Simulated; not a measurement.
# Magnetic state of hypothetical GdSi3 from several starts, part 2 of 2

A self-consistent run ends on one state, which hangs on the start. Several orders of hypothetical GdSi3 are therefore started and their energies compared.

Plane-wave spin-polarised DFT; first run at PBE with U = 6 eV on Gd f; each input names its own settings.

So far, largest site moment (μB): step 4 (start 1: ferro +) 7.02.

In doubt: couplings from runs with rigid moments are approximate, which bears on exchange couplings and what follows from them.

## (5) Order 2, typed as antiferro q=(1/2,1/2,1/2) +−

Level of this step: PBE with U = 6 eV on Gd f; plane-wave spin-polarised DFT, collinear, default PAW files, self-consistent single point.

Wavevectors q are in fractions of the reciprocal vectors of the first cell as typed.

Now an order with opposed moments, at the same cutoff and smearing.

The cell is doubled to 8 atoms to hold this order.

input.yaml

```yaml
crystal:
  lattice:
    - [8.33784098, 0.0, 0.0]
    - [4.16892049, 4.16892049, 0.0]
    - [4.16892049, 0.0, 4.16892049]
  atoms:
    - { symbol: Gd, position: [0.0, 0.0, 0.0], spin: 7.0 }
    - { symbol: Gd, position: [0.5, 0.0, 0.0], spin: -7.0 }
    - { symbol: Si, position: [0.5, 0.5, 0.5] }
    - { symbol: Si, position: [0.0, 0.5, 0.5] }
    - { symbol: Si, position: [0.0, 0.5, 0.0] }
    - { symbol: Si, position: [0.5, 0.5, 0.0] }
    - { symbol: Si, position: [0.0, 0.0, 0.5] }
    - { symbol: Si, position: [0.5, 0.0, 0.5] }
magnetization:
  spin_polarized: true
kpoints:
  mp_grid: { grid: [5, 10, 10] }
hamiltonian:
  xc: pbe
  hubbard:
    sites: [{ species: Gd, l: f, u_eff: 6.0 }]
    projectors: ortho-atomic
scf:
  occupations: { method: fermi_dirac, width: 0.1 }
checkpoint:
  write: ground.run
  compress: false
  write_wavefunctions: false
  write_every: 100000
```

Launch:

```bash
> dft run input.yaml --threads 2 --pin off --max-ram 5120MiB --backend cpu --events-out ev --progress --plain --runs-dir out
```

Numbers of over 12 decimals in the logs are rounded to 6 here.

The log of the run:

```text
[...]
Crystal: 8 atoms, lattice volume = 144.911 Å³
Basis set: ecut = 420 eV, 2741 PW (Γ)
Bands: 45, of which v1, the nominal top of the filled ones, is band 30 counted from 1 (29 counted from 0)
Symmetry: 48 space group operations
[...]
k-points: 28 of 500
[...]
Starting moments: Σ|m| = 14 μB on 2 of 8 sites
Starting magnetic order: antiferromagnet; a translation exchanges its spin sublattices: spin-degenerate at every k-point
[...]
SCF iter   1: F=—  HF=-22479.078547 eV  |F-HF|=—  |Δ(HF+E_count)|=         —  Δρ=3.01e-2 (↑3.01e-2 ↓3.01e-2)  dr2=2.45e0  dr2_m=5.54e-1  M=0.000 μB ∫|m|=14.303 μB  β_m=0.30  ethr=3.10e-3  ⟨swp⟩=8.4  Hψ=6168  notcnv=0  defer=7
[...]
SCF iter   9: F=-22480.425856 eV  HF=-22480.425856 eV  |F-HF|=8.66e-10  |Δ(HF+E_count)|=   7.96e-8  Δρ=1.13e-6 (↑1.13e-6 ↓1.13e-6)  dr2=7.44e-9  dr2_m=7.74e-11  M=0.000 μB ∫|m|=14.397 μB  ethr=1.67e-10  ⟨swp⟩=11.6  Hψ=5502  notcnv=0
SCF 1 converged in 9 iterations: F = -22480.425856 eV  dr2 = 7.44e-9
[...]
SCF converged after 9 iterations
Magnetization: 0.0000 μB (30.0000 up, 30.0000 down)
Absolute magnetization: 14.3969 μB (∫|ρ↑−ρ↓|, with the PAW one-centre terms)
[...]
Per-site moments (μB) at R_I (Å): [(7.034990, 1.215997), (-7.034990, 1.215997), (3.846356918768548e-16, 1.215997), (-3.846356918768548e-16, 1.215997), (-7.831851017461931e-16, 1.215997), (7.831851017461931e-16, 1.215997), (1.6595816343900135e-16, 1.215997), (-1.6595816343900135e-16, 1.215997)]
Free energy (F): -22480.425856 eV
[...]
Internal energy: -22480.295757 eV  (E = F + TS)
E sigma→0 (E₀):  -22480.360806 eV
Entropy (-TS):   -0.130100 eV (-16.262 meV/atom)
Fermi energy:    11.994447 eV
[...]
Occupation matrices written to <dir>
```

It took 11 s on 2 threads of Arm Neoverse V1, shared host; peak memory 0.73 GiB.

Site moment by atom:

| atom | site moment (μB) |
| --- | --- |
| Gd1 | 7.03 |
| Gd2 | -7.03 |
| Si3 | 0.00 |
| Si4 | 0.00 |
| Si5 | 0.00 |
| Si6 | 0.00 |
| Si7 | 0.00 |
| Si8 | 0.00 |

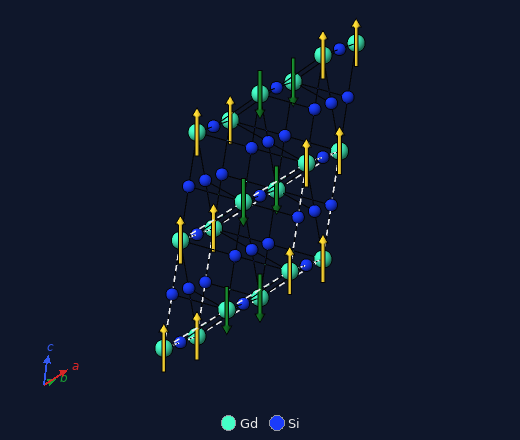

Site moment as arrows, the longest 7.03 μB. Up and down stand for the sign. Arrows give size and sign along the axis of quantisation, drawn up and down the page. The two directions have two colours. 1×1×2 cells are drawn. Some periodic images of atoms are drawn too.

The run ends antiferromagnetic, with moments up to 7.03 μB, 1.19 meV an atom below the first run in free energy.

## (6) Order 3, typed as antiferro q=(0,0,1/2) +−

A self-consistent run from these starting moments shows which magnetic state they lead to.

This order needs a doubled cell of 8 atoms.

This run holds the same structure in another cell (a 8.338 → 4.169 Å, b 5.896 → 4.169 Å, c 5.896 → 8.338 Å, α 60.0 → 90.0°, β 45.0 → 90.0°, γ 45.0 → 90.0°).

input.yaml, the sections that differ from step 5:

```yaml
crystal:
  lattice:
    - [4.16892049, 0.0, 0.0]
    - [0.0, 4.16892049, 0.0]
    - [0.0, 0.0, 8.33784098]
  atoms:
    - { symbol: Gd, position: [0.0, 0.0, 0.0], spin: 7.0 }
    - { symbol: Gd, position: [0.0, 0.0, 0.5], spin: -7.0 }
    - { symbol: Si, position: [0.0, 0.5, 0.25] }
    - { symbol: Si, position: [0.0, 0.5, 0.75] }
    - { symbol: Si, position: [0.5, 0.5, 0.0] }
    - { symbol: Si, position: [0.5, 0.5, 0.5] }
    - { symbol: Si, position: [0.5, 0.0, 0.25] }
    - { symbol: Si, position: [0.5, 0.0, 0.75] }
kpoints:
  mp_grid: { grid: [10, 10, 5] }
# magnetization, hamiltonian, scf, checkpoint: as in step 5
```

The log of the run:

```text
[...]
Crystal: 8 atoms, lattice volume = 144.911 Å³
Basis set: ecut = 420 eV, 2787 PW (Γ)
Bands: 45, of which v1, the nominal top of the filled ones, is band 30 counted from 1 (29 counted from 0)
Symmetry: 16 space group operations
[...]
k-points: 63 of 500
[...]
Starting moments: Σ|m| = 14 μB on 2 of 8 sites
[...]
Free energy (F): -22480.443023 eV
[...]
Internal energy: -22480.313736 eV  (E = F + TS)
E sigma→0 (E₀):  -22480.378379 eV
Entropy (-TS):   -0.129287 eV (-16.161 meV/atom)
Fermi energy:    11.996311 eV
[...]
Occupation matrices written to <dir>
[key lines of the parts left out:]
SCF converged after 9 iterations
Magnetization: 0.0000 μB (30.0000 up, 30.0000 down)
```

The job ended after 25 s (2 threads; peak memory 0.99 GiB; 49 s of CPU time).

Site moment by atom:

| atom | site moment (μB) |
| --- | --- |
| Gd1 | 7.05 |
| Gd2 | -7.05 |
| Si3 | 0.00 |
| Si4 | 0.00 |
| Si5 | -0.03 |
| Si6 | 0.03 |
| Si7 | 0.00 |
| Si8 | 0.00 |

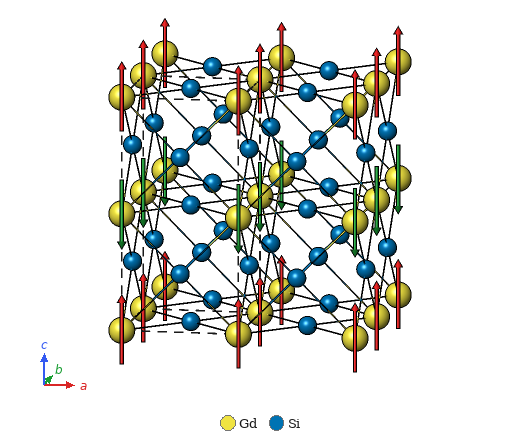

Site moment as arrows, the longest 7.05 μB. Up and down stand for the sign. Arrows give size and sign along the axis of quantisation, drawn up and down the page. The two directions have two colours. 2×2×1 cells are drawn. Some periodic images of atoms are drawn too.

The run ends antiferromagnetic, with moments up to 7.05 μB, 3.33 meV an atom below the first run in free energy.

## (7) Order 4, typed as antiferro q=(0,1/2,1/2) +−

The density is converged from the given moments; the state reached depends on that start.

The cell is doubled to 8 atoms to hold this order.

This run holds the same structure in another cell (b 4.169 → 8.338 Å, c 8.338 → 5.896 Å, α 90.0 → 45.0°).

input.yaml, the sections that differ from step 6:

```yaml
crystal:
  lattice:
    - [4.16892049, 0.0, 0.0]
    - [0.0, 8.33784098, 0.0]
    - [0.0, 4.16892049, 4.16892049]
  atoms:
    - { symbol: Gd, position: [0.0, 0.0, 0.0], spin: 7.0 }
    - { symbol: Gd, position: [0.0, 0.5, 0.0], spin: -7.0 }
    - { symbol: Si, position: [0.0, 0.0, 0.5] }
    - { symbol: Si, position: [0.0, 0.5, 0.5] }
    - { symbol: Si, position: [0.5, 0.25, 0.0] }
    - { symbol: Si, position: [0.5, 0.75, 0.0] }
    - { symbol: Si, position: [0.5, 0.75, 0.5] }
    - { symbol: Si, position: [0.5, 0.25, 0.5] }
kpoints:
  mp_grid: { grid: [10, 5, 10] }
# magnetization, hamiltonian, scf, checkpoint: as in step 6
```

The log of the run:

```text
[...]
Crystal: 8 atoms, lattice volume = 144.911 Å³
Basis set: ecut = 420 eV, 2817 PW (Γ)
Bands: 45, of which v1, the nominal top of the filled ones, is band 30 counted from 1 (29 counted from 0)
Symmetry: 16 space group operations
[...]
k-points: 72 of 500
[...]
Starting moments: Σ|m| = 14 μB on 2 of 8 sites
[...]
Free energy (F): -22480.434111 eV
[...]
Internal energy: -22480.305764 eV  (E = F + TS)
E sigma→0 (E₀):  -22480.369938 eV
Entropy (-TS):   -0.128347 eV (-16.043 meV/atom)
Fermi energy:    11.995877 eV
[...]
Occupation matrices written to <dir>
[key lines of the parts left out:]
SCF converged after 9 iterations
Magnetization: 0.0000 μB (30.0000 up, 30.0000 down)
```

The job ended after 28 s (2 threads; peak memory 1.1 GiB; 54 s of CPU time).

The run ends antiferromagnetic, with moments up to 7.04 μB, 2.22 meV an atom below the first run in free energy.

## (8) Ranking

Lowest of the starts tried; no proof of the ground state. Ranking, by row:

| typed order | final state | order kept | energy over the lowest (meV an atom) | energy (meV a magnetic atom) | largest moment (μB) | net moment (μB a cell) | atoms |
| --- | --- | --- | --- | --- | --- | --- | --- |
| antiferro q=(0,0,1/2) +- | antiferromagnetic | yes | 0 | 0 | 7.048 | 0 | 8 |
| antiferro q=(0,1/2,1/2) +- | antiferromagnetic | yes | 1.114 | 4.456 | 7.042 | 0 | 8 |
| antiferro q=(1/2,1/2,1/2) +- | antiferromagnetic | yes | 2.146 | 8.583 | 7.035 | 0 | 8 |
| ferro + | ferromagnetic | yes | 3.334 | 13.34 | 7.017 | 7.004 | 4 |

## (9) Do the couplings give these energies?

Couplings from a run on the lowest state (rigid moments), for some of the shells:

| pair | distance (Å) | mean J (meV) | range within the shell (meV) |
| --- | --- | --- | --- |
| Gd–Gd | 4.17 | 0.0377 | 0.070 |
| Gd–Gd | 5.90 | -0.529 | 0.022 |
| Gd–Gd | 7.22 | -0.316 | 0 |
| Gd–Gd | 8.34 | 0.0233 | 0.0068 |
| Gd–Gd | 9.32 | -0.0158 | 0 |

With E = −Σ J e·e over ordered pairs, summed pair by pair out to 10.21 Å, the orders cost (meV a magnetic atom):

| typed order | self-consistent | from the couplings |
| --- | --- | --- |
| antiferro q=(0,0,1/2) +- | 0.0 | 0.0 |
| antiferro q=(0,1/2,1/2) +- | 4.5 | 5.2 |
| antiferro q=(1/2,1/2,1/2) +- | 8.6 | 7.8 |
| ferro + | 13.3 | 13.1 |

## (10) Outcome

```yaml
lowest_state_found: antiferromagnetic (typed antiferro q=(0,0,1/2) +−)
largest_site_moment_in_that_state: 7.05 μB
net_moment_a_cell_in_that_state: 0 μB
next_state: antiferromagnetic, 4.46 meV a magnetic atom higher
```

**Reading.** Of the runs that finished, the antiferromagnetic state from the start «antiferro q=(0,0,1/2) +−» lies lowest, with moments up to 7.05 μB, 4.5 meV a magnetic atom below the next, another antiferromagnetic state. The moments on Gd change by no more than 1 % between the orders, so they keep their size. A coupling run on the lowest state with moments reads a negative rotation (-0.72 meV a cell at q = (0.00, 0.10, 0.00) of its cell, a point of a coarse mesh), so another order, collinear or not, may lie lower; for orders in the ranking the self-consistent energies outweigh this reading. The couplings rank the orders as the self-consistent runs do; the largest miss is 0.822 meV, on an order at 8.58 meV. Over both relaxations the volume changed by -16.9 %. The shortest Gd–Gd distance went from 4.43 to 4.17 Å.

**Limits.** Only free energies at a smearing of 0.1 eV are compared; with states at the Fermi level the differences shift at zero width. Only the starts of this study were tried, which is no proof of the ground state: further patterns and wavevectors are not in the ranking. The 4f shell is half filled, so it carries no orbital moment to first order.

[Logs and program files are shortened in this print: banners, set-up blocks, solver, clock and traceback lines can be left out without a mark of their own.]

[Logs are printed without paths, hosts, clocks, repeated set-up lines and the standing remarks that a program may print on its own settings, such as how far it seeks lower states.]

[Hosts, paths, dates, database ids (printed as entryN), source tags and the programs' standing remarks are cut or masked in the printed files.]

[Where a cell is said to come from a database of computed structures, the database is the Materials Project.]
